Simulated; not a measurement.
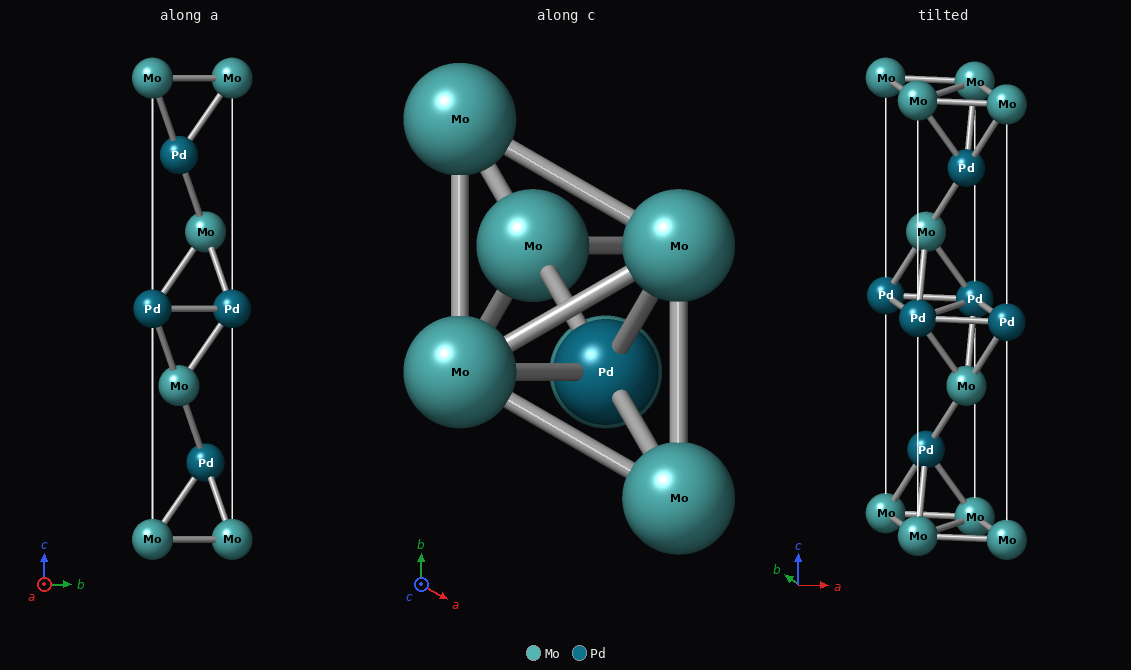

The image is a ball-and-stick drawing of a crystal, viewed along the a axis, along the c axis and slightly off an axis. The edges of the conventional unit cell are marked.

- The stoichiometry is MoPd.
- The lattice is rhombohedral (trigonal R) and the space group R-3m (No. 166).
- Content of the cell: 3 Mo, 3 Pd (Z = 3).
- Mo is surrounded by six Mo and six Pd in a cuboctahedral arrangement. The neighbours of Pd are six Mo and six Pd in a cuboctahedral arrangement.
- The bonds build a three-dimensional framework.

Origin of the cell: a structure listed in the Materials Project. Earlier steps of the study may have refined or changed the cell and positions. It was run through an electronic-structure code as a DFT input.

At this level of theory the cell isn't at rest (stretched, at -15 GPa), so its distances can differ from those at equilibrium, the more so the softer the solid.

Cost: the LDA single point behind this (2 atoms in its input) took 2.5 s of wall time on one thread (processor not recorded). The program was a development build.
